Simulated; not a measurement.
Single-point calculation of TaN (part 1 of 2)

- system: TaN (P6₃mc, 48 atoms in the cell)
- method: DFT PBE, scalar-relativistic, plane waves, PAW, no spin polarisation

The structure derives from an entry of the Crystallography Open Database.

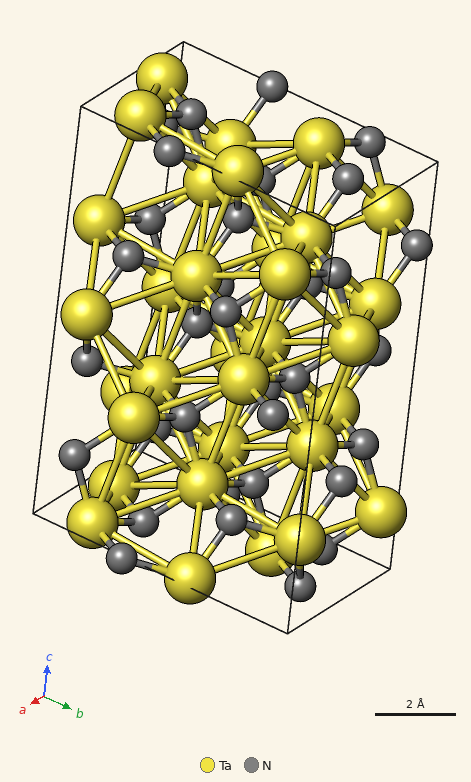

**Figure 1.** The structure as given in the input (ball-and-stick view of the cell of the calculation, seen slightly off an axis). An atom can appear more than once, as a periodic image.

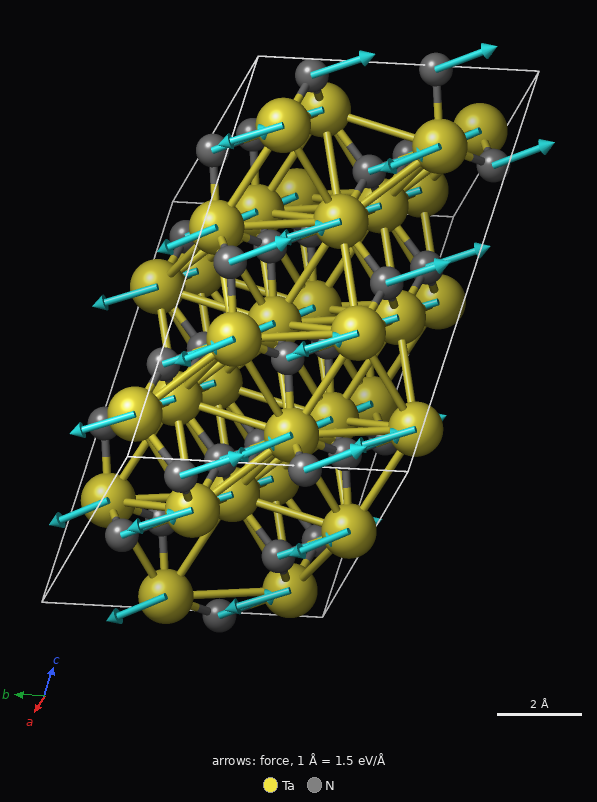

**Figure 2.** Forces on the atoms as teal arrows (ball-and-stick view of the cell of the calculation, seen at an oblique angle). The largest act on all 24 Ta atoms (2.55 eV/Å); all 24 N atoms (2.54 eV/Å). Atoms are counted from 1 in the order of the input and aren't labelled in the picture. The geometry is not a stationary point of this energy.

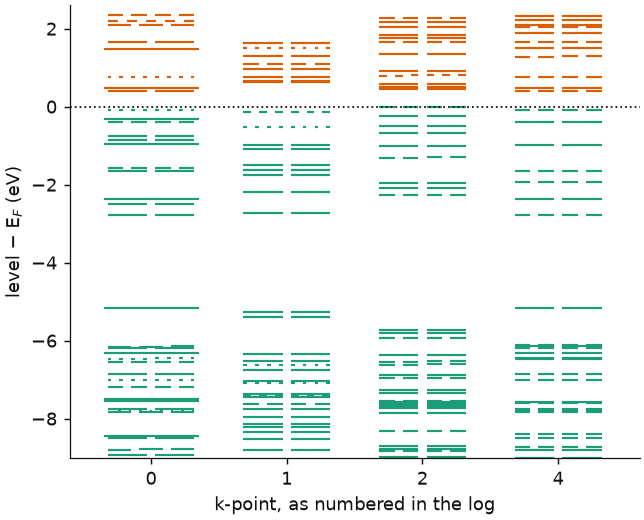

**Figure 3.** Kohn–Sham levels near the Fermi level (dotted) at the few k-points that the log prints; levels within 0.02 eV of each other stand side by side. The system is metallic on the full mesh.

These pictures come from the run below.

Input
```yaml
crystal:
  lattice:
    - [-4.575, 2.641377, 4.94]
    - [4.575, -2.641377, 4.94]
    - [4.575, 7.924132, -4.94]
  atoms:
    - { symbol: Ta, position: [0.166666, 0.0, 0.166667] }
    - { symbol: Ta, position: [0.666666, 0.5, 0.166667] }
    - { symbol: Ta, position: [0.5, 0.833334, 0.333333] }
    - { symbol: Ta, position: [0.0, 0.333334, 0.333333] }
    - { symbol: Ta, position: [0.833333, 0.666667, 0.5] }
    - { symbol: Ta, position: [0.333333, 0.166667, 0.5] }
    - { symbol: Ta, position: [0.166666, 0.5, 0.666667] }
    - { symbol: Ta, position: [0.666666, 0.0, 0.666667] }
    - { symbol: Ta, position: [0.5, 0.333334, 0.833333] }
    - { symbol: Ta, position: [0.0, 0.833334, 0.833333] }
    - { symbol: Ta, position: [0.833333, 0.166667, 0.0] }
    - { symbol: Ta, position: [0.333333, 0.666667, 0.0] }
    - { symbol: Ta, position: [0.25, 0.416666, 0.166667] }
    - { symbol: Ta, position: [0.75, 0.916666, 0.166667] }
    - { symbol: Ta, position: [0.583334, 0.25, 0.333333] }
    - { symbol: Ta, position: [0.083334, 0.75, 0.333333] }
    - { symbol: Ta, position: [0.916667, 0.083333, 0.5] }
    - { symbol: Ta, position: [0.416667, 0.583333, 0.5] }
    - { symbol: Ta, position: [0.25, 0.916666, 0.666667] }
    - { symbol: Ta, position: [0.75, 0.416666, 0.666667] }
    - { symbol: Ta, position: [0.583334, 0.75, 0.833333] }
    - { symbol: Ta, position: [0.083334, 0.25, 0.833333] }
    - { symbol: Ta, position: [0.916667, 0.583333, 0.0] }
    - { symbol: Ta, position: [0.416667, 0.083333, 0.0] }
    - { symbol: "N", position: [0.359166, 0.1925, 0.166667] }
    - { symbol: "N", position: [0.859166, 0.6925, 0.166667] }
    - { symbol: "N", position: [0.6925, 0.025834, 0.333333] }
    - { symbol: "N", position: [0.1925, 0.525834, 0.333333] }
    - { symbol: "N", position: [0.025833, 0.859167, 0.5] }
    - { symbol: "N", position: [0.525833, 0.359167, 0.5] }
    - { symbol: "N", position: [0.359166, 0.6925, 0.666667] }
    - { symbol: "N", position: [0.859166, 0.1925, 0.666667] }
    - { symbol: "N", position: [0.6925, 0.525834, 0.833333] }
    - { symbol: "N", position: [0.1925, 0.025834, 0.833333] }
    - { symbol: "N", position: [0.025833, 0.359167, 0.0] }
    - { symbol: "N", position: [0.525833, 0.859167, 0.0] }
    - { symbol: "N", position: [0.4425, 0.609166, 0.166667] }
    - { symbol: "N", position: [0.9425, 0.109166, 0.166667] }
    - { symbol: "N", position: [0.775834, 0.4425, 0.333333] }
    - { symbol: "N", position: [0.275834, 0.9425, 0.333333] }
    - { symbol: "N", position: [0.109167, 0.275833, 0.5] }
    - { symbol: "N", position: [0.609167, 0.775833, 0.5] }
    - { symbol: "N", position: [0.4425, 0.109166, 0.666667] }
    - { symbol: "N", position: [0.9425, 0.609166, 0.666667] }
    - { symbol: "N", position: [0.775834, 0.9425, 0.833333] }
    - { symbol: "N", position: [0.275834, 0.4425, 0.833333] }
    - { symbol: "N", position: [0.109167, 0.775833, 0.0] }
    - { symbol: "N", position: [0.609167, 0.275833, 0.0] }
basis:
  ecutwfc: 420
  fft_grid_basis: typed
kpoints:
  mp_grid: { grid: [2, 2, 2] }
hamiltonian:
  xc: pbe
  pseudopotentials: { kind: paw }
scf:
  occupations: { method: gaussian, width: 0.05 }
output:
  forces: true
  stress: false
  eigenvalues: true
  bader: false
  write_density: true
  volumetric_format: npy
```

Run as:
```bash
dft run input.yaml --threads 8 --pin off --max-ram 16384MiB --backend cpu --events-out ev --progress --plain --runs-dir out
```

The program's output
```
Warning: the atoms were moved onto the symmetric positions of the space group found under crystal.symmetry.tolerance 1.0e-5 (fractional; no operation is sought that the atoms, as they stand in a round, miss by more than twice it, and no atom is moved by as much as it), and the run uses the moved positions. Before a round's move an operation carried an atom to 1.16e-5 Å from where it should land, the largest such distance. Atom 0 (counting from 0) moved farthest, by 5.81e-6 Å; the longest move in fractions of the cell, of whichever atom, is 0.05 of the tolerance, in 1 round. To run the atoms as typed, lower crystal.symmetry.tolerance until the operations that they miss are no longer found, or set crystal.symmetry.detect: false (a key that needs symmetry detection or time reversal refuses this as the deck is read). The positions used, in the order of the run's atom list: position: [0.1666663333333333, 3.333333333592358e-7, 0.16666666666666666]; position: [0.6666663333333334, 0.5000003333333334, 0.16666666666666666]; position: [0.4999996666666667, 0.8333336666666666, 0.33333333333333337]; position: [-3.3333333335061336e-7, 0.3333336666666667, 0.33333333333333337]; position: [0.833333, 0.666667, 0.5]; position: [0.333333, 0.166667, 0.5]; position: [0.1666663333333333, 0.5000003333333334, 0.6666666666666666]; position: [0.6666663333333334, 3.333333333592358e-7, 0.6666666666666666]; position: [0.4999996666666667, 0.3333336666666667, 0.8333333333333334]; position: [-3.3333333335061336e-7, 0.8333336666666666, 0.8333333333333334]; position: [0.833333, 0.166667, 0.0]; position: [0.333333, 0.666667, 0.0]; position: [0.2500003333333334, 0.4166663333333333, 0.16666666666666666]; position: [0.7500003333333334, 0.9166663333333334, 0.16666666666666666]; position: [0.5833336666666666, 0.24999966666666665, 0.33333333333333337]; position: [0.08333366666666668, 0.7499996666666666, 0.33333333333333337]; position: [0.916667, 0.083333, 0.5]; position: [0.416667, 0.583333, 0.5]; position: [0.2500003333333334, 0.9166663333333334, 0.6666666666666666]; position: [0.7500003333333334, 0.4166663333333333, 0.6666666666666666]; position: [0.5833336666666666, 0.7499996666666666, 0.8333333333333334]; position: [0.08333366666666668, 0.24999966666666665, 0.8333333333333334]; position: [0.916667, 0.583333, 0.0]; position: [0.416667, 0.083333, 0.0]; position: [0.35916633333333337, 0.1925003333333333, 0.16666666666666666]; position: [0.8591663333333334, 0.6925003333333333, 0.16666666666666666]; position: [0.6924996666666666, 0.02583366666666671, 0.33333333333333337]; position: [0.19249966666666662, 0.5258336666666666, 0.33333333333333337]; position: [0.025833, 0.859167, 0.5]; position: [0.525833, 0.359167, 0.5]; position: [0.35916633333333337, 0.6925003333333333, 0.6666666666666666]; position: [0.8591663333333334, 0.1925003333333333, 0.6666666666666666]; position: [0.6924996666666666, 0.5258336666666666, 0.8333333333333334]; position: [0.19249966666666662, 0.02583366666666671, 0.8333333333333334]; position: [0.025833, 0.359167, 0.0]; position: [0.525833, 0.859167, 0.0]; position: [0.44250033333333333, 0.6091663333333334, 0.16666666666666666]; position: [0.9425003333333334, 0.10916633333333335, 0.16666666666666666]; position: [0.7758336666666666, 0.4424996666666666, 0.33333333333333337]; position: [0.2758336666666667, 0.9424996666666666, 0.33333333333333337]; position: [0.109167, 0.275833, 0.5]; position: [0.609167, 0.775833, 0.5]; position: [0.44250033333333333, 0.10916633333333335, 0.6666666666666666]; position: [0.9425003333333334, 0.6091663333333334, 0.6666666666666666]; position: [0.7758336666666666, 0.9424996666666666, 0.8333333333333334]; position: [0.2758336666666667, 0.4424996666666666, 0.8333333333333334]; position: [0.109167, 0.775833, 0.0]; position: [0.609167, 0.275833, 0.0]; The lattice was moved too: crystal.lattice keeps the space group found at crystal.symmetry.tolerance 1.0e-5 only nearly: the operation that it misses by the most changes a squared length by the fraction 2.06e-7. The run uses the lattice that is a stretch of the typed one, with no rotation, onto the one that keeps every operation to a double's rounding (on a very oblique basis the stretch itself rounds by more); the deck's lattice vector that moved farthest moved by 4.72e-7 Å. To run the lattice as typed, set crystal.symmetry.tolerance under 2.06e-7, the least fraction by which an operation that the lattice misses changes a squared length (the same key also sets how far an atom may lie from its image, so lowering it can lose operations that the atoms keep only within it), or set crystal.symmetry.detect: false, as for the atoms. crystal.lattice made exact, in Å and degrees: [[-4.574999863654761, 2.6413772361569103, 4.94], [4.574999863654761, -2.6413772361569103, 4.94], [4.574999590964243, 7.924132236156904, -4.94]]. Pasted over the deck's crystal.lattice, beside positions in fractional coordinates, it runs the same cell (given as lengths and angles, that cell in the form's own orientation, a rigid turn of the misfit's size from the one run here, for which a checkpoint.post_process_only pass over this run's state can be refused: where this run relaxes nothing, give such a pass this deck's own crystal.lattice, as typed; behind a relaxation, as crystal.lattice, the state's own cell, identity.cell in its checkpoint.json), and a matrix so pasted ends this notice, except on a very skew basis of the lattice, where the rounding of the pasted numbers themselves can read as a misfit: the cell is then moved again, and that move is told again. The lattice as run is in this notice's lattice.as_run_ang field (Run.prep()["deck_notices"] in Python, the deck_notice line of an events file, deck_notices of dft run --dry-run=json, or deck_notices in record.json in the deck's checkpoint.write directory).
Engine: dft, aarch64-unknown-linux-gnu
Pseudopotentials: kind: paw
Pseudopotential: Ta, paw, valence charge 13, recommended cutoff 420 eV (normal), Ta.paw
Pseudopotential: N, paw, valence charge 5, recommended cutoff 420 eV (normal), N.paw
Functional definition: PBE
  parameter kappa = 0.804
  parameter beta = 0.06672455060314922
  exchange = pbe_x(kappa = kappa, mu = beta*pi^2/3)
  correlation = pbe_c(beta = beta)
Crystal: 48 atoms, lattice volume = 477.572 Å³
Basis set: ecut = 420 eV, 9363 PW (Γ), exchange–correlation on 100×100×144 points (8 copies of the dense FFT grid, shifted against one another)
Bands: 264, of which v1, the nominal top of the filled ones, is band 216 counted from 1 (215 counted from 0)
Symmetry: 48 space group operations
Space group: P63mc (ITA 186), of the structure as read, at distance tolerance 7.8e-5 Å
k-points: 5 of 8
Non-local potential: Ta, projectors of the file, l = 0: 3, l = 1: 2, l = 2: 2, l = 3: 1
Non-local potential: N, projectors of the file, l = 0: 2, l = 1: 2, l = 2: 1
PAW form: soft (Blöchl's): semilocal exchange-correlation on the pseudo side does not see the compensation charge
PAW one-centre angular grid: Ta, 590 points (default); XC on 64 Gauss nodes
PAW one-centre angular grid: N, 110 points (default); XC on 64 Gauss nodes
Initial density: superposition of atomic densities (neutral atoms: chi_scale 0, normalization atom), corrected by the library's trained network
Initial wavefunctions: pseudopotential atomic-orbital guess
Functional: x = pbe(κ = 0.804, μ = 0.2195149727645171), c = pbe(β = 0.06672455060314922)
SCF iter   1: F=—  HF=-247559.778833 eV  |F-HF|=—  |Δ(HF+E_count)|=         —  Δρ=2.53e-2  dr2=2.88e0  ethr=1.77e-3  ⟨swp⟩=5.6  Hψ=5212  notcnv=0  defer=33
preconditioner: auto → Resta (q_TF=auto, 2.683 Å⁻¹)  ε∞=7.7  [insulator: Δε(μ)=0.421 eV  Ē_g=10.166 eV  σ=0.050 eV  W_gap=0.69  n_scr=154 (ndim 8)  ℏωp=26.3 eV  f_vac=0.000  D(μ)=40.97/eV (n_scr^D=510)  ε∞_Penn≈7.7]
SCF iter   2: F=—  HF=-247559.112148 eV  |F-HF|=—  |Δ(HF+E_count)|=   6.67e-1  Δρ=9.66e-3  dr2=4.18e-1  ethr=6.68e-4  ⟨swp⟩=2.0  Hψ=1965  notcnv=0  defer=176
SCF iter   3: F=—  HF=-247559.018673 eV  |F-HF|=—  |Δ(HF+E_count)|=   9.35e-2  Δρ=2.25e-3  dr2=1.44e-2  ethr=9.69e-5  ⟨swp⟩=2.0  Hψ=1761  notcnv=0  defer=196
SCF iter   4: F=—  HF=-247559.017987 eV  |F-HF|=—  |Δ(HF+E_count)|=   6.85e-4  Δρ=2.46e-4  dr2=2.00e-4  ethr=3.33e-6  ⟨swp⟩=2.0  Hψ=1599  notcnv=0  defer=126
automatic band count: iteration 4 solves 250 bands in place of 264: the levels show a gap, and the empty bands left out lie too high to hold charge; the band table lists the bands solved (type scf.n_extra_bands for more)
SCF iter   5: F=—  HF=-247559.017812 eV  |F-HF|=—  |Δ(HF+E_count)|=   1.76e-4  Δρ=4.58e-5  dr2=6.29e-6  ethr=4.62e-8  ⟨swp⟩=2.2  Hψ=2059  notcnv=0  defer=126
SCF iter   6: F=—  HF=-247559.017926 eV  |F-HF|=—  |Δ(HF+E_count)|=   1.14e-4  Δρ=7.03e-6  dr2=1.54e-7  ethr=1.46e-9  ⟨swp⟩=2.0  Hψ=1591  notcnv=0  defer=126
SCF iter   7: F=-247559.017926 eV  HF=-247559.017926 eV  |F-HF|=1.08e-9  |Δ(HF+E_count)|=   5.73e-8  Δρ=1.30e-6  dr2=5.84e-9  ethr=2.31e-11  ⟨swp⟩=10.2  Hψ=5042  notcnv=0
SCF 1 converged in 7 iterations: F = -247559.017926 eV  dr2 = 5.84e-9
  greatest PAW one-centre occupation: 1.000 electrons in one spin orbital (limit 2), on the Ta atom at site 23 (counted from 0), in its partial waves of l = 0
SCF converged after 7 iterations
Free energy (F): -247559.017926 eV
Harris-Foulkes:  -247559.017926 eV  (|F-HF|=1.08e-9)
Internal energy: -247558.964515 eV  (E = F + TS)
E sigma→0 (E₀):  -247558.991221 eV
Entropy (-TS):   -0.053411 eV (-1.113 meV/atom)
Fermi energy:    22.657307 eV
--- Per-component energies (eV) ---
  E_band       = -562.777566
  E_kinetic    = 12526.624134
  E_local      = -16149.018011  (includes V_loc(G=0)·N_el)
  E_nonlocal   = 1610.375180
  E_hartree    = 5843.990343
  E_xc         = -6832.613519
  E_vxc        = -6925.330159  (∫ρ·V_xc dr)
  E_paw        = -204690.552037  (= ΣΔE_a)
  E_vpaw       = -3313.412520  (= ΣTr[D̂ρ^β])
  E_aug_tail   = 0.007300  (compensation charges beyond the density's cutoff)
  E_ewald      = -39867.777908
  E_smearing   = -0.053411  (= −TS)
  E_closure    = -0.000000  (closes the sum)
  Σ components = -247559.017926   (vs F -247559.017926, Δ=0.00e0)
--- Forces (eV/Å), atoms counted from 1 ---
  atom   1  Ta     0.21065048    -0.12161910     2.54307590
  atom   2  Ta     0.21065048    -0.12161910     2.54307590
  atom   3  Ta     0.21065048    -0.12161910     2.54307590
  atom   4  Ta     0.21065048    -0.12161910     2.54307590
  atom   5  Ta     0.21065048    -0.12161910     2.54307590
  atom   6  Ta     0.21065048    -0.12161910     2.54307590
  atom   7  Ta     0.21065048    -0.12161910     2.54307590
  atom   8  Ta     0.21065048    -0.12161910     2.54307590
  atom   9  Ta     0.21065048    -0.12161910     2.54307590
  atom  10  Ta     0.21065048    -0.12161910     2.54307590
  atom  11  Ta     0.21065048    -0.12161910     2.54307590
  atom  12  Ta     0.21065048    -0.12161910     2.54307590
  atom  13  Ta    -0.21065048     0.12161910     2.54307590
  atom  14  Ta    -0.21065048     0.12161910     2.54307590
  atom  15  Ta    -0.21065048     0.12161910     2.54307590
  atom  16  Ta    -0.21065048     0.12161910     2.54307590
  atom  17  Ta    -0.21065048     0.12161910     2.54307590
  atom  18  Ta    -0.21065048     0.12161910     2.54307590
  atom  19  Ta    -0.21065048     0.12161910     2.54307590
  atom  20  Ta    -0.21065048     0.12161910     2.54307590
  atom  21  Ta    -0.21065048     0.12161910     2.54307590
  atom  22  Ta    -0.21065048     0.12161910     2.54307590
  atom  23  Ta    -0.21065048     0.12161910     2.54307590
  atom  24  Ta    -0.21065048     0.12161910     2.54307590
  atom  25  N      0.08078024    -0.04663849    -2.54307095
  atom  26  N      0.08078024    -0.04663849    -2.54307095
  atom  27  N      0.08078024    -0.04663849    -2.54307095
  atom  28  N      0.08078024    -0.04663849    -2.54307095
  atom  29  N      0.08078024    -0.04663849    -2.54307095
  atom  30  N      0.08078024    -0.04663849    -2.54307095
  atom  31  N      0.08078024    -0.04663849    -2.54307095
  atom  32  N      0.08078024    -0.04663849    -2.54307095
  atom  33  N      0.08078024    -0.04663849    -2.54307095
  atom  34  N      0.08078024    -0.04663849    -2.54307095
  atom  35  N      0.08078024    -0.04663849    -2.54307095
  atom  36  N      0.08078024    -0.04663849    -2.54307095
  atom  37  N     -0.08078024     0.04663849    -2.54307095
  atom  38  N     -0.08078024     0.04663849    -2.54307095
  atom  39  N     -0.08078024     0.04663849    -2.54307095
  atom  40  N     -0.08078024     0.04663849    -2.54307095
  atom  41  N     -0.08078024     0.04663849    -2.54307095
  atom  42  N     -0.08078024     0.04663849    -2.54307095
  atom  43  N     -0.08078024     0.04663849    -2.54307095
  atom  44  N     -0.08078024     0.04663849    -2.54307095
  atom  45  N     -0.08078024     0.04663849    -2.54307095
  atom  46  N     -0.08078024     0.04663849    -2.54307095
```

Cost: the run behind this (48 atoms in its input) took 5.4 s of wall time on 8 threads of Arm Neoverse V2, with a peak memory of 2.9 GiB. The host was shared, so the time is rough. The program was a development build.
